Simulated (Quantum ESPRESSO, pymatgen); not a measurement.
# Which functional gets the lattice constants of HfO₂ right?

HfO₂ (space group P2₁/c, No. 14), with a = 5.118 Å, b = 5.186 Å, c = 5.284 Å and β = 99.4°, as measured (Journal of Solid State Chemistry 179, 512 (2006)). The cell and the atoms were relaxed at zero pressure with five functionals in Quantum ESPRESSO.

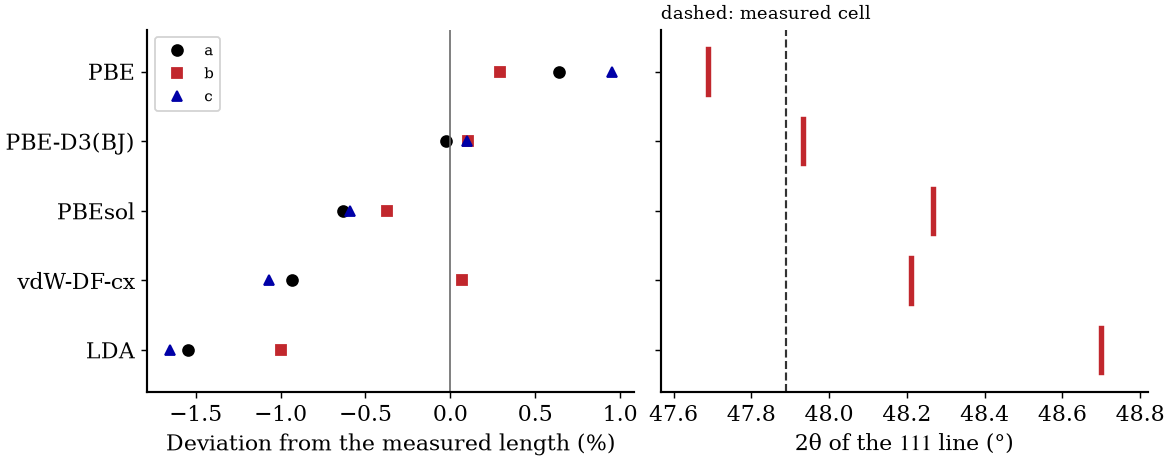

PBE-D3(BJ) comes closest to the measured volume (+0.1 %); LDA gives the smallest cell (−4.2 %) and PBE the largest (+1.8 %). LDA, PBEsol and PBE follow in their usual order: LDA binds most strongly, PBE least. The dispersion correction in PBE-D3(BJ) makes the cell's volume 1.6 % smaller than with PBE alone. In a powder pattern that matters: with Cr Kα radiation (2.2910 Å) the (111) line stands at 47.89° for the measured cell and between 47.69° and 48.70° for the computed ones. The computed cells leave out thermal expansion and zero-point motion, which usually make a real cell slightly larger; the temperature of the measurement isn't recorded.

```
functional  a (Å)  b (Å)  c (Å)  volume (%)
  measured  5.118  5.186  5.284            
       LDA  5.039  5.134  5.197        −4.2
 vdW-DF-cx  5.070  5.189  5.228        −1.9
    PBEsol  5.086  5.166  5.253        −1.7
PBE-D3(BJ)  5.117  5.191  5.289        +0.1
       PBE  5.151  5.201  5.334        +1.8
```

What the underlying runs cost (HfO2), on shared hosts:

| program | run | level | atoms | k-mesh | cutoff | hardware | wall time |
| --- | --- | --- | --- | --- | --- | --- | --- |
| pymatgen | X-ray powder pattern | – | – | – | – | 8 threads of Arm Neoverse V2 | 2.6 s |
| Quantum ESPRESSO's pw.x | cell relaxation | PBE | 12 | 5×5×5 | 544.2 eV | 8 MPI ranks of Arm Neoverse V2 | 6.6 min |
| Quantum ESPRESSO's pw.x | cell relaxation | PBEsol | 12 | 5×5×5 | 544.2 eV | 8 MPI ranks of Arm Neoverse V2 | 7.1 min |
| Quantum ESPRESSO's pw.x | cell relaxation | LDA | 12 | 5×5×5 | 544.2 eV | 8 MPI ranks of Arm Neoverse V2 | 7.4 min |
| Quantum ESPRESSO's pw.x | cell relaxation | PBE-D3(BJ) | 12 | 5×5×5 | 544.2 eV | 8 MPI ranks of Arm Neoverse V2 | 7.1 min |
| Quantum ESPRESSO's pw.x | cell relaxation | vdW-DF-cx | 12 | 5×5×5 | 544.2 eV | 8 MPI ranks of Arm Neoverse V2 | 9.1 min |

[This study's Quantum ESPRESSO runs used version 7.5.]
